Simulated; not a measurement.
**Single-point calculation, with input and output: ZrB$_{23}$N$_{24}$ (part 1 of 2)**

The run: single-point calculation of ZrB$_{23}$N$_{24}$ (defect cell, 48 atoms in the cell). Method and program: DFT PBE, scalar-relativistic, plane waves, PAW, spin-polarised.

The structure derives from a Materials Project entry.

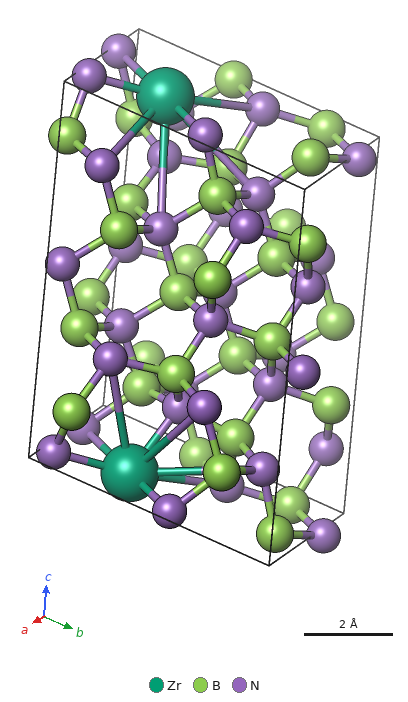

Fig. 1: The input geometry (ball-and-stick view of the cell of the calculation, seen slightly off an axis). An atom can appear more than once, as a periodic image.

### The input
```yaml
crystal:
  lattice:
    - [-3.830909, 2.211777, -4.226855]
    - [3.830909, -2.211777, -4.226855]
    - [-3.830909, -6.63533, 4.226855]
  atoms:
    - { symbol: Zr, position: [0.6450013161, 0.3110094838, -0.000378166], spin: -0.12 }
    - { symbol: B, position: [0.1774011193, 0.835428265, -0.0003803907] }
    - { symbol: B, position: [0.8427832697, -0.0111905915, 0.8306977196] }
    - { symbol: B, position: [0.3220692109, 0.4993735311, 0.8205627351] }
    - { symbol: B, position: [0.000992421, 0.6669208279, 0.6639664244] }
    - { symbol: B, position: [0.4880524664, 0.1638211704, 0.6534018444] }
    - { symbol: B, position: [0.1627273908, 0.3334429706, 0.4961932141] }
    - { symbol: B, position: [0.6661528961, 0.8368668546, 0.5030443371] }
    - { symbol: B, position: [0.3366445172, 0.0025736844, 0.3352737644] }
    - { symbol: B, position: [0.8342656998, 0.5100373331, 0.3458375002] }
    - { symbol: B, position: [0.5011214772, 0.6784274418, 0.1786742288] }
    - { symbol: B, position: [0.0117030055, 0.1577295194, 0.1685395035] }
    - { symbol: B, position: [0.5948307975, 0.8989647715, -0.000382109] }
    - { symbol: B, position: [0.0913505948, 0.4225038644, -0.000381575] }
    - { symbol: B, position: [0.7592659534, 0.587455754, 0.8312166829] }
    - { symbol: B, position: [0.2348619869, 0.0806830717, 0.8190634606] }
    - { symbol: B, position: [0.9124899001, 0.2506696519, 0.6641540779] }
    - { symbol: B, position: [0.4160317349, 0.7504699598, 0.6655647921] }
    - { symbol: B, position: [0.0812769335, 0.9168472305, 0.4967151616] }
    - { symbol: B, position: [0.5841811433, 0.4197506157, 0.5025239476] }
    - { symbol: B, position: [0.2479539441, 0.5861327281, 0.3350842414] }
    - { symbol: B, position: [0.7500845696, 0.0845221358, 0.3336732519] }
    - { symbol: B, position: [0.4154157316, 0.2612394696, 0.1801776205] }
    - { symbol: B, position: [0.9276677655, 0.7558571886, 0.1680209954] }
    - { symbol: "N", position: [0.8848024711, 0.5506725844, -0.0003819346], spin: 0.2 }
    - { symbol: "N", position: [0.3642592802, 0.0287231917, -0.0003806554] }
    - { symbol: "N", position: [0.0152904655, 0.1873316266, 0.8319181528] }
    - { symbol: "N", position: [0.5190696487, 0.6803040368, 0.8286972583] }
    - { symbol: "N", position: [0.1844319803, 0.8498870135, 0.6615859146] }
    - { symbol: "N", position: [0.6851345896, 0.3532745889, 0.6656349706] }
    - { symbol: "N", position: [0.352700643, 0.5207313328, 0.499295084] }
    - { symbol: "N", position: [0.8530241261, 0.0210541528, 0.4999418642] }
    - { symbol: "N", position: [0.5224640542, 0.1879179833, 0.3376526477] }
    - { symbol: "N", position: [0.0191164149, 0.6872559056, 0.3336022611] }
    - { symbol: "N", position: [0.6899904539, 0.8512231306, 0.1705394794] }
    - { symbol: "N", position: [0.1829889945, 0.3550315269, 0.1673205994] }
    - { symbol: "N", position: [0.8030747348, 0.0429546686, -0.0003808308], spin: 0.2 }
    - { symbol: "N", position: [0.282650172, 0.6022169827, -0.0003810432] }
    - { symbol: "N", position: [0.9494545317, 0.7672121402, 0.8276091908] }
    - { symbol: "N", position: [0.3790459269, 0.2559514001, 0.7868239239], spin: 0.2 }
    - { symbol: "N", position: [0.0934559517, 0.4394990699, 0.6591074952] }
    - { symbol: "N", position: [0.6019927005, 0.9393880887, 0.6687779038] }
    - { symbol: "N", position: [0.263089851, 0.1018468524, 0.4900666448] }
    - { symbol: "N", position: [0.7726434223, 0.6113987363, 0.509172214] }
    - { symbol: "N", position: [0.4339650408, 0.7800088354, 0.3401294274] }
    - { symbol: "N", position: [0.9328304187, 0.2702274568, 0.330458305] }
    - { symbol: "N", position: [0.5918375716, 0.4687456048, 0.2124158011], spin: 0.2 }
    - { symbol: "N", position: [0.1214634219, 0.9392218591, 0.1716304461] }
magnetization:
  spin_polarized: true
basis:
  ecutwfc: 420
  fft_grid_basis: typed
kpoints:
  mp_grid: { grid: [2, 2, 2] }
hamiltonian:
  xc: pbe
  pseudopotentials: { kind: paw }
scf:
  occupations: { method: gaussian, width: 0.05 }
output:
  forces: true
  stress: false
  eigenvalues: true
  bader: true
  write_density: true
  volumetric_format: npy
  populations: true
```

Hardware: 4 threads of Arm Neoverse N1, 98 GiB of memory available, shared host.

Launched with:
```bash
dft run input.yaml --threads 4 --pin off --max-ram 10240MiB --backend cpu --events-out ev --progress --plain --runs-dir out
```

### The program's output
```
Warning: the atoms were moved onto the symmetric positions of the space group found under crystal.symmetry.tolerance 1.0e-5 (fractional; no operation is sought that the atoms, as they stand in a round, miss by more than twice it, and no atom is moved by as much as it), and the run uses the moved positions. Before a round's move an operation carried an atom to 4.14e-5 Å from where it should land, the largest such distance. Atom 0 (counting from 0) moved farthest, by 2.07e-5 Å; the longest move in fractions of the cell, of whichever atom, is 0.33 of the tolerance, in 1 round. To run the atoms as typed, lower crystal.symmetry.tolerance until the operations that they miss are no longer found, or set crystal.symmetry.detect: false (a key that needs symmetry detection or time reversal refuses this as the deck is read). The positions used, in the order of the run's atom list: position: [0.6449999655895833, 0.31100813328958327, -0.00038086702083337253]; position: [0.17740088113958333, 0.8354280268395833, -0.000380867020833375]; position: [0.8427829523395833, -0.011190721310416657, 0.8306982410291667]; position: [0.3220677961395833, 0.49937293853958337, 0.8205633861291667]; position: [0.0009911533895832754, 0.6669199404395832, 0.6639654629791667]; position: [0.4880498994895834, 0.1638200681395833, 0.6534013050791667]; position: [0.16272754138958334, 0.3334423105395833, 0.4961935714791667]; position: [0.6661531028895833, 0.8368678720395833, 0.5030446944791667]; position: [0.33664482338958335, 0.002573610439583383, 0.3352728029791667]; position: [0.8342677273895833, 0.5100378960395833, 0.34583696087916665]; position: [0.5011235429895833, 0.6784286853895833, 0.17867487982916666]; position: [0.011703844289583232, 0.1577301706395833, 0.16854002492916664]; position: [0.5948314184895833, 0.8989653924895833, -0.0003808670208333108]; position: [0.09135094878958333, 0.42250421838958335, -0.00038086702083330726]; position: [0.7592659282395833, 0.5874555400895833, 0.8312169767291666]; position: [0.23485961548958337, 0.08068202688958336, 0.8190620530291667]; position: [0.9124893678895833, 0.2506686357895833, 0.6641540512291667]; position: [0.4160310927895834, 0.7504689883395833, 0.6655649030791666]; position: [0.08127663108958343, 0.9168465157895833, 0.4967147399791667]; position: [0.5841810240895833, 0.4197509087895833, 0.5025235259791666]; position: [0.2479544496395833, 0.5861337175395833, 0.33508421472916666]; position: [0.7500853226895834, 0.08452321823958334, 0.3336733628791667]; position: [0.41541669543958337, 0.26123910683958335, 0.18017621292916666]; position: [0.9276680844895834, 0.7558576963395833, 0.1680212892291667]; position: [0.8848030048895833, 0.5506731181895833, -0.0003808670208333078]; position: [0.36425917438958333, 0.02872308588958335, -0.00038086702083334504]; position: [0.015288996789583315, 0.18733084353958337, 0.8319179096791667]; position: [0.5190698780895833, 0.6803034104895833, 0.8286980224291667]; position: [0.18443125988958337, 0.8498857410395834, 0.6615857664291668]; position: [0.6851339381895832, 0.3532736831895834, 0.6656354877291667]; position: [0.3527010189395834, 0.5207313771895833, 0.49929574287916667]; position: [0.8530244090395833, 0.021054767289583255, 0.49994252307916665]; position: [0.5224646264395832, 0.1879191075895833, 0.33765249952916665]; position: [0.01911758343958332, 0.6872573284395834, 0.3336027782291667]; position: [0.6899909886395834, 0.8512245210395833, 0.1705402435291667]; position: [0.18299022008958332, 0.3550320668395833, 0.16732035627916664]; position: [0.8030747166895833, 0.0429546504895833, -0.0003808670208333763]; position: [0.2826502600895833, 0.6022170707895833, -0.00038086702083334374]; position: [0.9494533202395834, 0.7672113430895833, 0.8276085053291666]; position: [0.3790434151895833, 0.25595016838958334, 0.7868231943791667]; position: [0.09345534903958329, 0.43949880543958336, 0.6591081668791667]; position: [0.6019919735895833, 0.9393881867395834, 0.6687789323791666]; position: [0.26309009613958334, 0.10184625383958332, 0.4900663483791667]; position: [0.7726428807395833, 0.6113990384395833, 0.5091719175791667]; position: [0.43396631513958334, 0.7800097715395833, 0.3401300990791667]; position: [0.9328321741895833, 0.27022838733958326, 0.3304593335791667]; position: [0.5918393537895833, 0.4687461069895833, 0.21241507157916667]; position: [0.12146394788958338, 0.9392219707395834, 0.17162976062916668]; The lattice was moved too: crystal.lattice keeps the space group found at crystal.symmetry.tolerance 1.0e-5 only nearly: the operation that it misses by the most changes a squared length by the fraction 3.84e-7. The run uses the lattice that is a stretch of the typed one, with no rotation, onto the one that keeps every operation to a double's rounding (on a very oblique basis the stretch itself rounds by more); the deck's lattice vector that moved farthest moved by 7.36e-7 Å. To run the lattice as typed, set crystal.symmetry.tolerance under 3.84e-7, the least fraction by which an operation that the lattice misses changes a squared length (the same key also sets how far an atom may lie from its image, so lowering it can lose operations that the atoms keep only within it), or set crystal.symmetry.detect: false, as for the atoms. crystal.lattice made exact, in Å and degrees: [[-3.8309092125843107, 2.2117766317932417, -4.226855], [3.8309092125843107, -2.2117766317932417, -4.226855], [-3.830909637752872, -6.635329631793221, 4.226855]]. Pasted over the deck's crystal.lattice, beside positions in fractional coordinates, it runs the same cell (given as lengths and angles, that cell in the form's own orientation, a rigid turn of the misfit's size from the one run here, for which a checkpoint.post_process_only pass over this run's state can be refused: where this run relaxes nothing, give such a pass this deck's own crystal.lattice, as typed; behind a relaxation, as crystal.lattice, the state's own cell, identity.cell in its checkpoint.json), and a matrix so pasted ends this notice, except on a very skew basis of the lattice, where the rounding of the pasted numbers themselves can read as a misfit: the cell is then moved again, and that move is told again. The lattice as run is in this notice's lattice.as_run_ang field (Run.prep()["deck_notices"] in Python, the deck_notice line of an events file, deck_notices of dft run --dry-run=json, or deck_notices in record.json in the deck's checkpoint.write directory).
Engine: dft, aarch64-unknown-linux-gnu
Pseudopotentials: kind: paw
Pseudopotential: Zr, paw, valence charge 12, recommended cutoff 420 eV (normal), Zr.paw
Pseudopotential: B, paw, valence charge 3, recommended cutoff 420 eV (normal), B.paw
Pseudopotential: N, paw, valence charge 5, recommended cutoff 420 eV (normal), N.paw
Functional definition: PBE
  parameter kappa = 0.804
  parameter beta = 0.06672455060314922
  exchange = pbe_x(kappa = kappa, mu = beta*pi^2/3)
  correlation = pbe_c(beta = beta)
Crystal: 48 atoms, lattice volume = 286.517 Å³
Basis set: ecut = 420 eV, 5613 PW (Γ), exchange–correlation on 90×90×120 points (8 copies of the dense FFT grid, shifted against one another)
Bands: 149, of which v1, the nominal top of the filled ones, is band 101 counted from 1 (100 counted from 0)
Symmetry: 2 space group operations
Space group: Cm (ITA 8), of the structure as read, at distance tolerance 6.6e-5 Å
Magnetic group: BNS 8.32 (UNI 39), of the structure as read, at distance tolerance 6.6e-5 Å
k-points: 6 of 8
Non-local potential: Zr, projectors of the file, l = 0: 3, l = 1: 2, l = 2: 2, l = 3: 2
Non-local potential: B, projectors of the file, l = 0: 2, l = 1: 2, l = 2: 1
Non-local potential: N, projectors of the file, l = 0: 2, l = 1: 2, l = 2: 1
PAW form: soft (Blöchl's): semilocal exchange-correlation on the pseudo side does not see the compensation charge
PAW one-centre angular grid: Zr, 590 points (default); XC on 64 Gauss nodes
PAW one-centre angular grid: B, 110 points (default); XC on 64 Gauss nodes
PAW one-centre angular grid: N, 110 points (default); XC on 64 Gauss nodes
Initial density: superposition of atomic densities (chi_scale 0.1, normalization cell, long waves kept (reshape's long-wave potential 0.29 eV rms))
Starting moments: Σ|m| = 0.92 μB on 5 of 48 sites
Initial wavefunctions: pseudopotential atomic-orbital guess
Functional: x = pbe(κ = 0.804, μ = 0.2195149727645171), c = pbe(β = 0.06672455060314922)
SCF iter   1: F=—  HF=-17002.122850 eV  |F-HF|=—  |Δ(HF+E_count)|=         —  Δρ=6.93e-2 (↑6.79e-2 ↓6.93e-2)  dr2=5.36e1  dr2_m=5.86e-2  M=0.000 μB ∫|m|=0.183 μB  β_m=0.30  ethr=3.10e-3  ⟨swp⟩=6.0  Hψ=6954  notcnv=0  defer=445
Mixer restart at iter 1: flushing history
preconditioner: auto → Resta (q_TF=auto, 2.572 Å⁻¹)  ε∞=4.1  [insulator: Δε(μ)=0.167 eV  Ē_g=17.193 eV  σ=0.050 eV  W_gap=0.98  n_scr=86 (ndim 8)  ℏωp=30.5 eV  f_vac=0.000  D(μ)=0.43/eV (n_scr^D=0)  ε∞_Penn≈4.1]
spin=Collinear: Resta preconditioning applied to the charge; magnetization (m = ρ↑ − ρ↓) channel mixes plain (no charge-response kernel on spin).
SCF iter   2: F=—  HF=-17015.795284 eV  |F-HF|=—  |Δ(HF+E_count)|=         —  Δρ=4.71e-2 (↑4.49e-2 ↓4.71e-2)  dr2=2.43e1  dr2_m=4.16e-2  M=0.004 μB ∫|m|=0.064 μB  β_m=0.30  ethr=3.10e-3  ⟨swp⟩=2.8  Hψ=3366  notcnv=0  defer=502
Mixer restart at iter 2: flushing history
SCF iter   3: F=—  HF=-17023.066853 eV  |F-HF|=—  |Δ(HF+E_count)|=    7.27e0  Δρ=3.38e-2 (↑3.20e-2 ↓3.38e-2)  dr2=1.20e1  dr2_m=2.15e-2  M=0.001 μB ∫|m|=0.052 μB  β_m=0.63  ethr=3.10e-3  ⟨swp⟩=2.9  Hψ=3117  notcnv=0  defer=511
SCF iter   4: F=—  HF=-17032.140052 eV  |F-HF|=—  |Δ(HF+E_count)|=    9.07e0  Δρ=7.07e-3 (↑7.07e-3 ↓6.99e-3)  dr2=4.64e-1  dr2_m=2.88e-4  M=-0.006 μB ∫|m|=0.020 μB  β_m=0.68  ethr=3.10e-3  ⟨swp⟩=3.0  Hψ=3186  notcnv=0  defer=511
SCF iter   5: F=—  HF=-17032.128707 eV  |F-HF|=—  |Δ(HF+E_count)|=   1.13e-2  Δρ=2.41e-3 (↑2.41e-3 ↓2.36e-3)  dr2=4.70e-2  dr2_m=8.42e-6  M=-0.006 μB ∫|m|=0.009 μB  β_m=0.81  ethr=2.31e-4  ⟨swp⟩=3.0  Hψ=3282  notcnv=0  defer=512
SCF iter   6: F=—  HF=-17032.156092 eV  |F-HF|=—  |Δ(HF+E_count)|=   2.74e-2  Δρ=4.36e-4 (↑4.35e-4 ↓4.36e-4)  dr2=1.77e-3  dr2_m=1.32e-7  M=-0.006 μB ∫|m|=0.006 μB  β_m=0.86  ethr=2.34e-5  ⟨swp⟩=2.0  Hψ=2729  notcnv=0  defer=512
SCF iter   7: F=—  HF=-17032.157693 eV  |F-HF|=—  |Δ(HF+E_count)|=   1.60e-3  Δρ=2.17e-4 (↑2.17e-4 ↓2.17e-4)  dr2=4.43e-4  dr2_m=2.45e-8  M=-0.005 μB ∫|m|=0.006 μB  β_m=0.82  ethr=8.78e-7  ⟨swp⟩=2.0  Hψ=2996  notcnv=0  defer=512
SCF iter   8: F=—  HF=-17032.157939 eV  |F-HF|=—  |Δ(HF+E_count)|=   2.46e-4  Δρ=5.96e-5 (↑5.96e-5 ↓5.92e-5)  dr2=3.30e-5  dr2_m=7.65e-9  M=-0.005 μB ∫|m|=0.006 μB  β_m=0.90  ethr=2.20e-7  ⟨swp⟩=2.0  Hψ=2961  notcnv=0  defer=512
SCF iter   9: F=—  HF=-17032.157957 eV  |F-HF|=—  |Δ(HF+E_count)|=   1.85e-5  Δρ=2.76e-5 (↑2.70e-5 ↓2.76e-5)  dr2=6.96e-6  dr2_m=5.39e-9  M=-0.005 μB ∫|m|=0.005 μB  β_m=0.81  ethr=1.64e-8  ⟨swp⟩=2.0  Hψ=2988  notcnv=0  defer=512
SCF iter  10: F=—  HF=-17032.157961 eV  |F-HF|=—  |Δ(HF+E_count)|=   3.75e-6  Δρ=5.69e-6 (↑5.13e-6 ↓5.69e-6)  dr2=2.89e-7  dr2_m=5.04e-9  M=-0.005 μB ∫|m|=0.005 μB  β_m=0.91  ethr=3.46e-9  ⟨swp⟩=2.0  Hψ=2975  notcnv=0  defer=512
SCF iter  11: F=—  HF=-17032.157962 eV  |F-HF|=—  |Δ(HF+E_count)|=   3.39e-7  Δρ=2.26e-6 (↑2.14e-6 ↓2.26e-6)  dr2=2.49e-8  dr2_m=5.17e-9  M=-0.005 μB ∫|m|=0.005 μB  β_m=0.90  ethr=1.44e-10  ⟨swp⟩=2.0  Hψ=3000  notcnv=0  defer=512
SCF iter  12: F=—  HF=-17032.157962 eV  |F-HF|=—  |Δ(HF+E_count)|=   1.43e-8  Δρ=1.54e-6 (↑1.46e-6 ↓1.54e-6)  dr2=4.19e-9  dr2_m=4.75e-9  M=-0.004 μB ∫|m|=0.005 μB  β_m=0.95  ethr=1.24e-11  ⟨swp⟩=2.0  Hψ=2991  notcnv=0  defer=512
SCF iter  13: F=—  HF=-17032.157962 eV  |F-HF|=—  |Δ(HF+E_count)|=   9.71e-9  Δρ=1.30e-6 (↑1.29e-6 ↓1.30e-6)  dr2=4.76e-10  dr2_m=4.27e-9  M=-0.004 μB ∫|m|=0.005 μB  β_m=0.98  ethr=2.09e-12  ⟨swp⟩=2.3  Hψ=3006  notcnv=0  defer=512
SCF iter  14: F=—  HF=-17032.157962 eV  |F-HF|=—  |Δ(HF+E_count)|=   1.10e-8  Δρ=1.21e-6 (↑1.20e-6 ↓1.21e-6)  dr2=9.07e-11  dr2_m=3.77e-9  M=-0.004 μB ∫|m|=0.004 μB  β_m=0.99  ethr=1.00e-12  ⟨swp⟩=2.3  Hψ=3008  notcnv=0  defer=512
SCF iter  15: F=—  HF=-17032.157962 eV  |F-HF|=—  |Δ(HF+E_count)|=   2.16e-8  Δρ=1.05e-6 (↑1.03e-6 ↓1.05e-6)  dr2=1.58e-10  dr2_m=2.79e-9  M=-0.003 μB ∫|m|=0.004 μB  β_m=0.99  ethr=1.00e-12  ⟨swp⟩=3.3  Hψ=4212  notcnv=0  defer=512
SCF iter  16: F=—  HF=-17032.157962 eV  |F-HF|=—  |Δ(HF+E_count)|=   5.99e-8  Δρ=4.95e-7 (↑4.95e-7 ↓3.01e-7)  dr2=1.01e-9  dr2_m=1.40e-10  M=-0.001 μB ∫|m|=0.001 μB  β_m=0.95  ethr=1.00e-12  ⟨swp⟩=4.3  Hψ=5129  notcnv=0  defer=512
SCF iter  17: F=-17032.157962 eV  HF=-17032.157962 eV  |F-HF|=1.38e-10  |Δ(HF+E_count)|=   2.58e-9  Δρ=2.97e-7 (↑2.97e-7 ↓1.40e-7)  dr2=3.91e-10  dr2_m=2.02e-11  M=-0.000 μB ∫|m|=0.000 μB  ethr=1.00e-12  ⟨swp⟩=13.7  Hψ=12558  notcnv=0
SCF 1 converged in 17 iterations: F = -17032.157962 eV  dr2 = 3.91e-10
  greatest PAW one-centre occupation: 0.997 electrons in one spin orbital (limit 2), on the Zr atom at site 0 (counted from 0), in its partial waves of l = 0
```

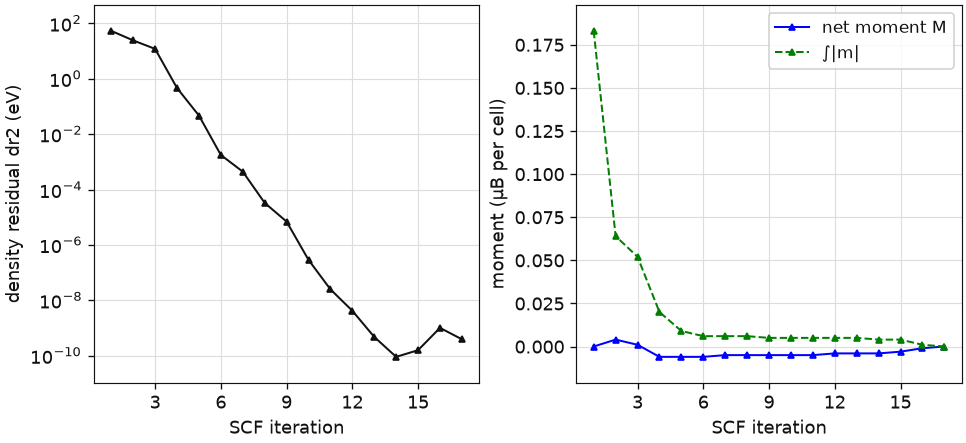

Fig. 2: Convergence of the self-consistent field: density residual dr2 and magnetic moment against the SCF iteration. The residual comes down, with one marked jump up, by a factor of about 6, at step 16. The net moment stays at 0.0 μB per cell, and ∫|m| falls to zero.

```
WARN: the starting moments were not kept: the SCF closed with an absolute magnetisation of 1.5e-4 μB, where they sum to 0.92 μB in size (5 sites). That is at most 0.1 of that sum. Measured as dr2_m measures the in/out step, that magnetisation stands 3.3e-9 eV from none, at or under the dr2_threshold of 1.0e-7 eV: it is no larger than a step whose dr2_m would equal this threshold. The system may hold no moment; this SCF shows only that its start led to no more than that. To try another start: raise the starting moments (crystal.atoms[].spin, magnetization.per_species, magnetization.initial_magnetization, or on a non-collinear deck that types none of these the spinor_matrix: blocks that start its atoms; where the total moment is fixed, keep their sum and leave initial_magnetization as it is; typed ones take the place of any that the run laid by itself, positive ones on a crystal's lanthanoids without a Hubbard term where scf.initial_density.shell_occupations: [] is typed) or, if the notice of its spin-set hold's release reads "site moments contracting" or "site moments show no strong build", lengthen the hold (scf.mixing.spin_hold: { on: { confirm: 4 } }). Each may lead to a state that holds a moment. A second SCF, from the converged charge density, with the starting moments and any scf.initial_density.shell_occupations laid on it anew, would have followed, and was not run: the deck does not ask for one (magnetization.retry_lost_moments is false, the default). To let it run, set magnetization.retry_lost_moments: true and run the deck again, where that key's refused combinations let it; where memory then withholds it, that run's warning says so.
SCF converged after 17 iterations
Magnetization: -0.0001 μB (100.4999 up, 100.5001 down)
Absolute magnetization: 0.0002 μB (∫|ρ↑−ρ↓|, with the PAW one-centre terms)
Spin contamination: 0.0000 ħ² per cell (⟨S²⟩ above its minimum at these occupations)
```

Time and hardware: the run behind this (48 atoms in its input) needed 5.3 min on 4 threads of Arm Neoverse N1. The machine was shared, so the time is rough. The program was a development build.
